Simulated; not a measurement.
**C3H8Ge (charge +1): single-point calculation**

- system: C3H8Ge, charge +1, multiplicity 2
- method: ROKS PBEsol/cc-pVTZ

The geometry comes from this level: PBE0-D4/def2-TZVP.

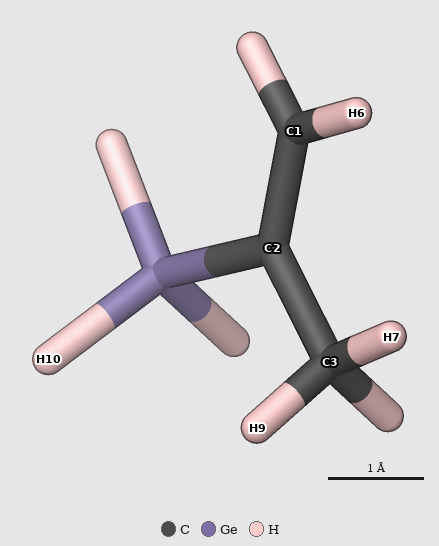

*The structure as given in the input (stick view, seen at an oblique angle; atoms are numbered from 1 in the order of the input). Sticks mark near contacts.*

Input file:
```yaml
crystal:
  periodic: [false, false, false]
  atoms:
    - {symbol: C, position_ang: [-0.931697, 1.232911, -0.466811]}
    - {symbol: C, position_ang: [-0.227848, 0.227949, 0.044971]}
    - {symbol: C, position_ang: [-0.410170, -0.247981, 1.451701]}
    - {symbol: Ge, position_ang: [1.099426, -0.677489, -1.057541]}
    - {symbol: H, position_ang: [-0.796993, 1.575449, -1.487437]}
    - {symbol: H, position_ang: [-1.679463, 1.757585, 0.125306]}
    - {symbol: H, position_ang: [-1.175562, 0.331924, 1.974021]}
    - {symbol: H, position_ang: [0.523209, -0.171266, 2.018726]}
    - {symbol: H, position_ang: [-0.703436, -1.302492, 1.476876]}
    - {symbol: H, position_ang: [0.762866, -2.176540, -1.172281]}
    - {symbol: H, position_ang: [2.494934, -0.559792, -0.415393]}
    - {symbol: H, position_ang: [1.121735, -0.045359, -2.458138]}
basis:
  gaussian: {orbitals: cc-pVTZ}
total_charge: 1
magnetization: {spin_polarized: false, initial_magnetization: 1}
hamiltonian: {xc: {name: PBEsol}}
```

Run as:
```bash
dft run in.yaml --threads 4 --pin off --events-out ev --progress --plain --max-ram 10444MiB
```

Output:
```
Functional definition: PBEsol
  name "PBEsol"
  cite "Perdew et al., Phys. Rev. Lett. 100, 136406 (2008) doi:10.1103/PhysRevLett.100.136406"
  cite "Perdew, Burke & Ernzerhof, Phys. Rev. Lett. 77, 3865 (1996) doi:10.1103/PhysRevLett.77.3865"
  parent pbesol
  exchange = pbesol_x
  correlation = pbesol_c
1329 factors; their error is unknown
mean field evaluation 1: about -59657.7676 eV, gradient 9.7e1 eV
mean field evaluation 2: about -59458.2655 eV, gradient 2.2e2 eV
mean field evaluation 4: about -59677.1176 eV, gradient 4.2e1 eV
mean field evaluation 8: about -59683.0085 eV, gradient 1.7e0 eV
mean field evaluation 16: about -59683.0045 eV, gradient 3.7e-2 eV
mean field evaluation 32: about -59681.0419 eV, gradient 1.7e1 eV
mean field evaluation 64: about -59647.4107 eV, gradient 5.7e1 eV
mean field -59683.00450120 eV, -2193.3099608257 hartree, gradient 1.7e-5 eV, S^2 0.750000; 8 other end points of the search recorded, 0 dependent functions left out
reference -59683.00454667 eV, -2193.3099624966 hartree; 29, 28 occupied and 216, 217 virtual orbitals, 1329 factors
Total energy: -59683.00454667 eV, -2193.3099624966 hartree
```

Results in brief:

| quantity | value |
| --- | --- |
| outcome | converged |
| total energy | −59683.0045 eV |
| ⟨S²⟩ | 0.750 |
| SCF solution under orbital rotations | stable |
| hardware | 4 threads of AMD EPYC, 23 GiB of memory available, shared host |
| wall time | 9 s (CPU time 31 s) |
| peak memory | 0.54 GiB |
